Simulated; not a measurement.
# Si: vibrational heat capacity

Si in the cubic space group Fd3̄m; a = 5.444 Å. The phonons behind the curve were computed with r²SCAN from displaced atoms in supercells that cover a 6 × 6 × 6 mesh of wavevectors (a plane-wave cutoff of 500 eV and 6 × 6 × 6 k-points for the unit cell), at the computed lattice constants.

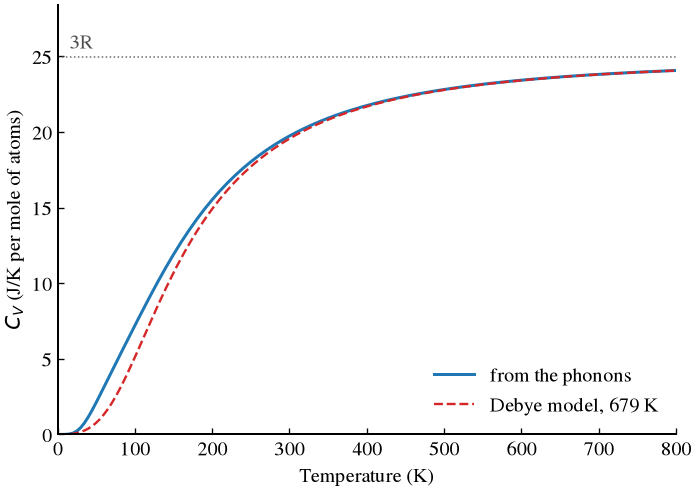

At 300 K the heat capacity is 19.7 J/K per mole of atoms, 79 % of the classical 3R = 24.9. Half of 3R is reached at 157 K and 90 % at 459 K. The highest phonon frequency is 520 cm⁻¹, which corresponds to 748 K: far below that temperature the stiffest modes are hardly excited. The dashed line is a Debye model with 679 K, taken from the second moment of the spectrum. It departs most near 85 K, where it is 2.2 J/K lower than the sum over the computed modes. All of this is harmonic, at constant volume.

The crystal structure behind this run, an ordinary form of Si, was measured under non-ambient conditions.

Run time: 31 min on 8 threads of Intel Xeon at 2.70GHz, shared host (finite-displacement phonons and thermal conductivity, r2SCAN, Si, 2 atoms in the unit cell, k-mesh 6×6×6, cutoff 500 eV, q-mesh 6×6×6, third-order supercell 3×3×3, dense mesh 19×19×19).
